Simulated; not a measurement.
# LaNiO₃: which moments are parallel?

LaNiO₃ in the cubic space group Pm3̄m. Collinear spins, LDA+U. Red arrows stand for moments up, blue ones for moments down; the arrows' direction in space is only a way to draw them. Other atoms are drawn small. Thin lines mark a cell that repeats in the calculation.

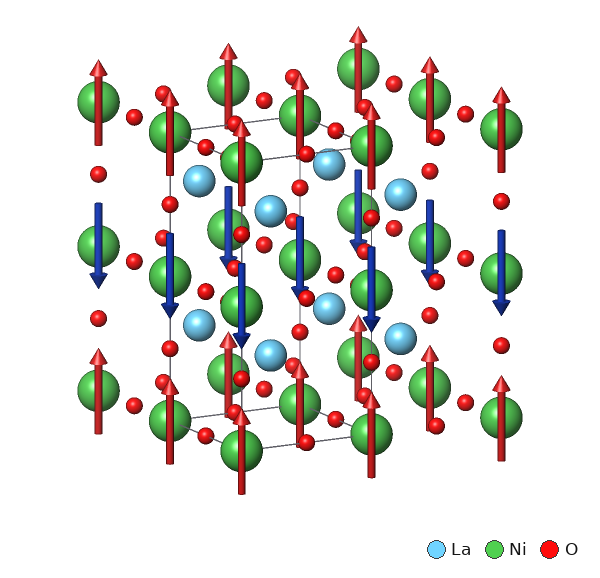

The Ni atoms carry 1.10 μB each, as the program attributes them to the atoms. Counted once each, as many moments point up as down, so the order is antiferromagnetic; the picture shows some atoms more than once. Seen from any one Ni atom, of the 6 Ni at 3.86 Å, 4 are parallel and 2 antiparallel; of the 12 Ni at 5.45 Å, 4 are parallel and 8 antiparallel; all eight Ni at 6.68 Å are antiparallel. Whether this order is the lowest in energy takes runs of other orders to tell.

Measured cost: 3.4 s on 4 threads of AMD EPYC 9R45 (Zen 5), shared host (SCF, LDA+U, spin-polarised, LaNiO3, 10 atoms, k-mesh 8×8×4, cutoff 420 eV).
